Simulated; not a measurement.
# Li_Si (−2) in a 108-atom cell of SiC (P6_3mc), part 2 of 2

How does the lattice of SiC (P6_3mc) respond to Li_Si at charge −2, and which states lie at the filling edge? The model is a cell of 108 host atoms with 1 Si taken out and 1 Li put in.

Plane-wave PAW DFT, r2SCAN; relaxation and single points of a defect supercell at fixed charge in a uniform background.

So far: Set-up; Relaxation, r2SCAN.

### Step 3. Single point on the relaxed structure

Level of this step: plane-wave PAW DFT, r2SCAN; single point of a charged defect supercell on the structure relaxed with r2SCAN; PAW set soft_1.

The relaxed structure is kept and the sampling changed to a 2×2×2 shifted mesh. This run also reports how far each state near the gap is spread, and the spin density at the nuclei.

The sampling is now a 2×2×2 shifted mesh.

The input, qm2_M1.point/input.yaml:

```yaml
crystal:
  checkpoint: "../qm2_M1.relax.run"
  host: checkpoint
total_charge: -2
basis:
  ecutwfc: 500
  xc_grid: 2
hamiltonian:
  xc: r2scan
  pseudopotentials: { kind: paw, paw: { folder: soft_1 } }
kpoints:
  mp_grid: { grid: [2, 2, 2], shift: [0.5, 0.5, 0.5] }
magnetization:
  spin_polarized: true
  initial_magnetization: 1
  spin_locking: { lock_magnetization: hard }
scf:
  occupations: { method: fermi_dirac, width: 0.01 }
  max_iter: 60
output:
  forces: true
  eigenvalues: true
  charged_corrections:
    epsilon: [7.09, 7.09, 7.35]
    static_epsilon: [10.43, 10.43, 10.95]
    defect_position: [0.666667, 0.666667, 0.499722]
  eigenstates: { localisation: true }
  populations: true
  efg: {}
  band_densities: [{ bands: [v1, v1] }, { bands: [c1, c1] }]
  write_density: true
  write_potential: true
  volumetric_format: npy
checkpoint:
  read: "../qm2_M1.relax.run"
  write: "../qm2_M1.point.run"
  compress: false
  write_wavefunctions: false
  write_every: 100000
```

Started as:

```
> dft run input.yaml --threads 4 --pin off --max-ram 15073MiB --backend cpu --events-out ev --progress --plain --runs-dir out
```

Numbers of over 12 decimals in the logs are rounded to 6 here.

The program printed:

```text
[...]
crystal.checkpoint: the structure is that of <dir>, a `relax` run, at its step 6: its result, under r2scan at a charge of -2 e; 108 atoms read, 0 with a starting moment; crystal.structure_sha256 for this input is
[...]
Crystal: 108 atoms, lattice volume = 1116.095 Å³
Basis set: ecut = 500 eV, 28399 PW (Γ), exchange–correlation on 144×144×240 points (8 copies of the dense FFT grid, shifted against one another)
Bands: 325, of which v1, the nominal top of the filled ones, is band 217 counted from 1 (216 counted from 0)
Symmetry: 1 space group operations
[...]
k-points: 4 of 8 (time reversal used)
[...]
Stability of the state it starts from, as read at its close in the collinear treatment: not read, because the mixer in use, unlike msr1, does not test its closes by its own steps (another_mixer); its run was given moments
Starting moments: Σ|m| = 1 μB on 108 of 108 sites; this step starts from the density that it was given
[...]
SCF iter  12: F=-47672.433059 eV  HF=-47672.433059 eV  |F-HF|=2.04e-9  |Δ(HF+E_count)|=   9.61e-9  Δρ=5.26e-7 (↑4.86e-7 ↓5.26e-7)  dr2=7.70e-9  dr2_τ=5.22e-11  dr2_m=3.29e-10  M=1.000 μB ∫|m|=1.156 μB  ethr=1.43e-11  ⟨swp⟩=8.5  Hψ=13086  notcnv=0
SCF 1 converged in 12 iterations: F = -47672.433059 eV  dr2 = 7.70e-9
[...]
this state was not tested for a lower state beside it, because the mixer in use, unlike msr1, does not test its closes by its own steps (another_mixer; see scf.mixing.algorithm and scf.lower_state_search)
SCF converged after 12 iterations
Magnetization: 1.0000 μB (217.0000 up, 216.0000 down)
Absolute magnetization: 1.1575 μB (∫|ρ↑−ρ↓|, with the PAW one-centre terms)
[...]
Per-site moments (μB) at R_I (Å): [(3.2812992691121624e-6, 0.775188), (-3.3369377629187696e-6, 0.775173), (-8.158097678717224e-5, 0.776320), [... 105 left out ...]
Free energy (F): -47672.433059 eV
[...]
Internal energy: -47672.433002 eV  (E = F + TS)
E sigma→0 (E₀):  -47672.433031 eV
Entropy (-TS):   -0.000057 eV (-0.001 meV/atom)
Fermi energy:    10.485566 (↑ 11.037743, ↓ 10.485566) eV
[...]
--- Forces (eV/Å), atoms counted from 1 ---
  atom   1  Si     0.04378387    -0.02322946     0.03114762
  atom   2  Si    -0.04510618     0.02225769     0.04156223
  [... 26 atoms left out ...]
  atom  29  Si     0.00683254     0.04105878     0.06472196
  [... 20 atoms left out ...]
  atom  50  Si    -0.04453005     0.04216829     0.05199066
  [... 2 atoms left out ...]
  atom  53  Si     0.04915046    -0.04770915     0.04757028
  [... 5 atoms left out ...]
  atom  59  C     -0.01933081    -0.03677050    -0.03316715
  [... 11 atoms left out ...]
  atom  71  C     -0.13820645     0.07507977    -0.03651316
  [... 17 atoms left out ...]
  atom  89  Si    -0.01730245    -0.02680647     0.05907145
  [... 8 atoms left out ...]
  atom  98  Si    -0.05656076     0.01943351     0.04437780
  [... 2 atoms left out ...]
  atom 101  Li     0.10386260    -0.04836761     0.11561380
  [... 2 atoms left out ...]
  atom 104  C      0.06995141    -0.05040257    -0.17035405
  [... 2 atoms left out ...]
  atom 107  C      0.01882183     0.02376238    -0.03722655
  [... 1 atom left out ...]
  max |Σ_I F_I| component: 8.26e-2 eV/Å
--- PAW observables at the nuclei: V_zz in 10²¹ V/m², potentials from the cell's mean, atoms counted from 1 ---
  [... 56 lines on atoms farther from the defect left out ...]
  atom  29  Si V_zz =    -2.621551   η = 0.0506   by run symmetry: allowed
            electrostatic potential = -1361.767076 V   contact ρ = 12850.787367 e/Å³   contact ρ_s (e/Å³): all electrons +0.011833, valence +0.012669
  [... 40 lines on atoms farther from the defect left out ...]
  atom  50  Si V_zz =    -3.100964   η = 0.3525   by run symmetry: allowed
[...]
atom  53  Si V_zz =    -2.619264   η = 0.3868   by run symmetry: allowed
[...]
atom  59  C  V_zz =    -1.534706   η = 0.1032   by run symmetry: allowed
[...]
atom  71  C  V_zz =    +2.487812   η = 0.0966   by run symmetry: allowed
[...]
atom  89  Si V_zz =    -2.645096   η = 0.0360   by run symmetry: allowed
[...]
atom  98  Si V_zz =    -3.106227   η = 0.3543   by run symmetry: allowed
[...]
atom 101  Li V_zz =    +0.286862   η = 0.1958   by run symmetry: allowed
[...]
atom 104  C  V_zz =    -1.594213   η = 0.0667   by run symmetry: allowed
[...]
atom 107  C  V_zz =    -1.496299   η = 0.1102   by run symmetry: allowed
[...]
F Makov-Payne    = n/a  (the rows are of the electrons' constant alone; dft place-levels tells what screens the charge)
[...]
--- Band table (eV; the first three rows and the last of 8) ---
[...]
[... further k-points left out ...]
--- Löwdin populations: 108 sites ---
  site symbol       q [e]    m [muB]
     0     Si      2.9466    -0.0000
     1     Si      2.9462     0.0000
  [... 26 atoms left out ...]
    28     Si      2.9567    -0.0006
  [... 20 atoms left out ...]
    49     Si      2.9437     0.0002
  [... 2 atoms left out ...]
    52     Si      2.9516    -0.0027
  [... 5 atoms left out ...]
    58      C      5.1292     0.0866
  [... 11 atoms left out ...]
    70      C      4.8865     0.6342
  [... 17 atoms left out ...]
    88     Si      2.9566    -0.0003
  [... 8 atoms left out ...]
    97     Si      2.9436     0.0002
  [... 2 atoms left out ...]
   100     Li      2.2801    -0.0006
  [... 2 atoms left out ...]
   103      C      5.1563     0.0257
  [... 2 atoms left out ...]
   106      C      5.1263     0.0927
  [... 1 atom left out ...]
  spilling = 0.010516 (of n_electrons = 433.000000)
--- Band densities, each state counted as filled ---
  window                                       electrons  max residual (eV)  cut levels
  bands: [v1, v1]                    1.000000 + 1.000000             2.9e-4           0
  bands: [c1, c1]                    1.000000 + 1.000000             7.1e-5           0
```

It took 9.3 min on 4 threads of Arm Neoverse V1, shared host; peak memory 9.2 GiB; 37 min of CPU time.

Reading the cycles: dr2 is the Hartree energy of the density residual (eV), the measure of convergence; HF is the Harris–Foulkes estimate of the energy, which meets the free energy F at convergence.

Under r2SCAN at a 2×2×2 shifted mesh the largest force component on this structure is 0.17 eV/Å, so it isn't at rest in these settings.

States next to the filling edge at the first k-point, on the run's own zero (eigenstates.tsv). The participation number counts the atoms that a state is spread over, of 108; bands count from 0.

```csv
spin,band,energy (eV),occupation,participation,largest share on,share
down,210,8.741,1.00,63.1,C92,0.05
down,211,8.857,1.00,54.5,C95,0.04
down,212,8.929,1.00,72.9,C8,0.03
down,213,9.224,1.00,19.1,C104,0.11
down,214,9.697,1.00,10.3,C107,0.22
down,215,10.013,1.00,9.6,C104,0.25
down,216,10.636,0.00,5.8,C71,0.38
down,217,12.065,0.00,71.3,Si76,0.03
down,218,12.100,0.00,74.0,Si4,0.02
down,219,12.429,0.00,75.6,Si75,0.03
down,220,12.466,0.00,69.8,Si15,0.03
up,211,8.745,1.00,62.2,C92,0.05
up,212,8.881,1.00,65.2,C107,0.03
up,213,9.004,1.00,55.3,C59,0.04
up,214,9.501,1.00,13.0,C107,0.16
up,215,9.762,1.00,12.0,C107,0.18
up,216,9.926,1.00,9.4,C104,0.26
up,217,12.062,0.00,71.9,Si76,0.03
up,218,12.094,0.00,74.7,Si4,0.02
up,219,12.421,0.00,76.3,Si75,0.03
up,220,12.458,0.00,70.4,Si15,0.03
up,221,12.672,0.00,94.2,Si18,0.02
```

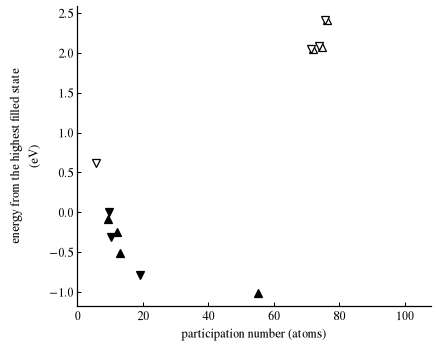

States next to the filling edge at the first k-point: energy against spread. Filled marks are occupied, open marks empty; triangles up and down are the spins.

Under r2SCAN at the first k-point of a 2×2×2 shifted mesh, the highest filled state is spin down, spread over 10 of 108 atoms, and the lowest empty one, 0.62 eV above it, is spin down, spread over 6 of 108 atoms.

Löwdin populations of the atoms near the centre, and their excess over far atoms of the same element, which can also hold differences between inequivalent host sites (the log counts sites from 0):

```csv
atom,distance from the centre (Å),electrons,excess
Li101,0.07,2.280,-
C59,2.01,5.129,0.143
C107,2.02,5.126,0.140
C104,2.03,5.156,0.170
C71,2.08,4.886,-0.100
Si89,3.03,2.957,0.000
Si29,3.04,2.957,0.000
Si53,3.04,2.952,-0.005
```

The largest moments in the atoms' spheres: C71 0.32, C107 0.05, C35 0.05, C47 0.05, C59 0.05, C69 0.02 μB.

Isotropic hyperfine couplings from the contact spin densities (Fermi contact term with core polarisation, no dipolar part), the largest:

```csv
atom,isotope,distance from the centre (Å),contact spin density (e/Å³),A (MHz)
C71,13C,2.08,0.554,92.3
Si63,29Si,3.08,-0.212,27.9
Si77,29Si,3.08,-0.210,27.7
Si65,29Si,3.07,-0.210,27.7
C35,13C,4.74,0.0983,16.4
C47,13C,4.74,0.0965,16.1
C107,13C,2.02,0.0898,15.0
C59,13C,2.01,0.0834,13.9
C69,13C,4.76,0.0665,11.1
Si41,29Si,5.32,-0.0504,6.6
```

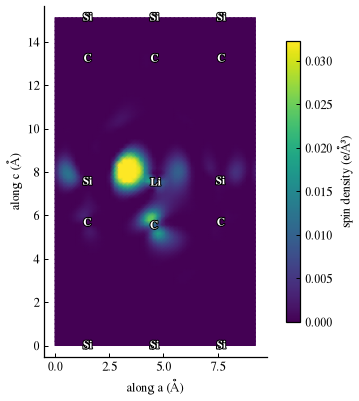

Spin density in the ac plane at fractional y = 0.667, through the centre, with atoms of Si and C and Li within 0.45 Å of it.

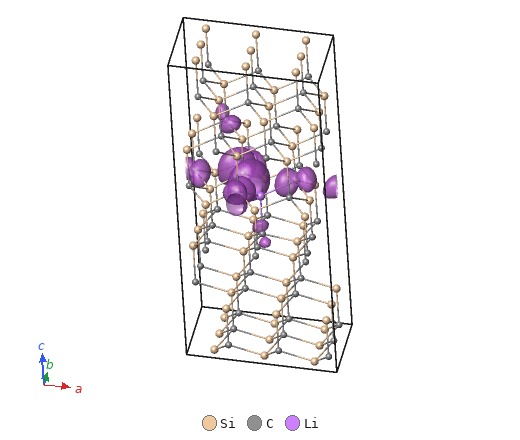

Surface of spin density = 0.012 e/Å³, which holds about 70 % of the integral of its size.

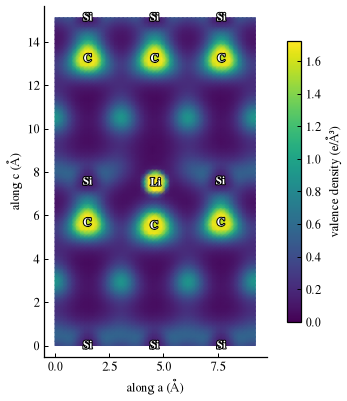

Valence density in the ac plane at fractional y = 0.667, through the centre, with atoms of Si and C and Li within 0.45 Å of it. It is the smooth field of the valence electrons, not physical close to the nuclei.

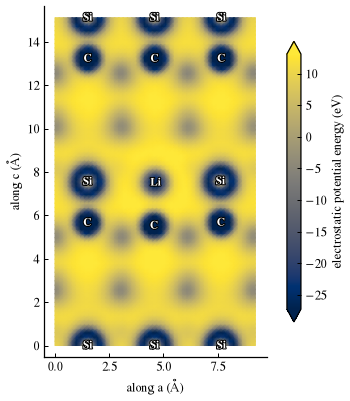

Electrostatic potential energy in the ac plane at fractional y = 0.667, through the centre, with atoms of Si and C and Li within 0.45 Å of it. With pseudopotentials it is smooth inside the atoms' cores, unlike the true potential.

From the caveats of place-levels on the r2SCAN run of this state at a 2×2×2 shifted mesh, each cut to its opening words:

- charge −2 (1 μB): it parts from the run at its places by a charge that spreads by about 1.7 Å along one vector (1.4 Å or more is wide), by its potential at epsilon [7.09, 7.09, [...]
- charge −2 (1 μB): flagged: stability check not made

### Step 4. Summary of results

| Property | Result |
| --- | --- |
| charge | −2 |
| total moment | 1.00 μB, locked in the input |
| energy gained in the first finished relaxation of this state as set up | 4.63 eV, from the randomly displaced start |
| largest displacement from the ideal sites | 0.19 Å |
| neighbours of Li101 | C 1.98, C 2.00, C 2.01, C 2.14, Si 2.99, Si 2.99, Si 2.99, Si 2.99, Si 3.05 Å |
| correction by place-levels, image charge and alignment (r2SCAN) | 0.89 eV |
| move of Li101 off its site | 0.07 Å |
| highest filled state at the first k-point | spin down, spread over 10 of 108 atoms |
| lowest empty state at the first k-point | 0.62 eV above it, spin down, spread over 6 of 108 atoms |
| largest moment in an atom's sphere | 0.32 μB on C71 |

At charge −2 the cell relaxes by 4.63 eV from its start (a figure that depends in part on that start) in its first finished relaxation; after the last one (r2SCAN) atoms stand up to 0.19 Å from the ideal sites; at the first k-point the highest filled state is spread over 10 of 108 atoms and the lowest empty one lies 0.62 eV above it. place-levels (r2SCAN) holds charge −2 at 1 μB, and puts (−1/−2) at 1.31 eV above the valence top, with a gap of 2.37 eV. The energy fell by 4.627 eV from the randomly displaced start; against the sites as typed, C71 ends farthest off, by 0.19 Å, once the mean shift is taken out. Against a neutral run at the same places, place-levels reads the difference in charge as wide (1.66 Å where it is widest against the cell, wide from 1.39 Å); the carrier so read can be that of either run. Limits: r2SCAN makes the gap too small and tends to spread out bound carriers; force components of up to 0.17 eV/Å remain in a run at the final settings.

[Logs are printed without paths, hosts, clocks, repeated set-up lines and the standing remarks that a program may print on its own settings, such as how far it seeks lower states.]

[Hosts, paths, dates, database ids (printed as entryN), source tags and the programs' standing remarks are cut or masked in the printed files.]

[A defect's name tells the site on which it was built; relaxed atoms can leave that site.]

[For some hosts the program warned that the k-mesh of the response run may be too coarse for force constants and the static dielectric constant; such warnings are not shown here.]
